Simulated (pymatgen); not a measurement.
# BaFe₄Sb₁₂ seen with X-rays and with neutrons

BaFe₄Sb₁₂ (space group Im3̄, No. 204), a = 9.247 Å (computed by DFT). Both patterns were computed from this one structure by kinematic theory, for Co Kα₁ radiation (1.7890 Å) and neutrons of 1.909 Å (nuclear scattering alone). The axis Q = 4π sin θ/λ doesn’t depend on the wavelength, so lines of the same planes stand at the same place.

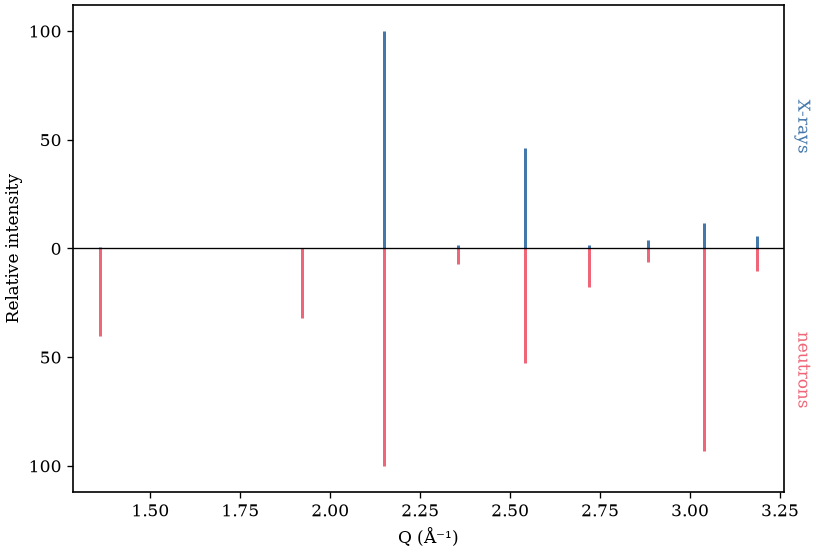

(301), at d = 2.924 Å, is the strongest line with both in the range shown. (402) goes from 12 % with X-rays to 93 % with neutrons. X-rays scatter from electrons, so Ba with 56 of them outweighs Fe with 26, and the atoms' scattering falls off towards high Q. Neutrons scatter from nuclei, without such a fall-off, and with scattering lengths that have nothing to do with the number of electrons: 5.1 fm for Ba, 5.6 fm for Sb and 9.4 fm for Fe. Both patterns are scaled to their strongest line in the range shown; lines under about 2 % are missing.

Measured cost of the runs behind these results (pymatgen, BaFe4Sb12), all on 1 thread of Arm Neoverse V1, shared host:

| run | wall time |
| --- | --- |
| X-ray powder pattern | 2 s |
| neutron powder pattern | 1.5 s |
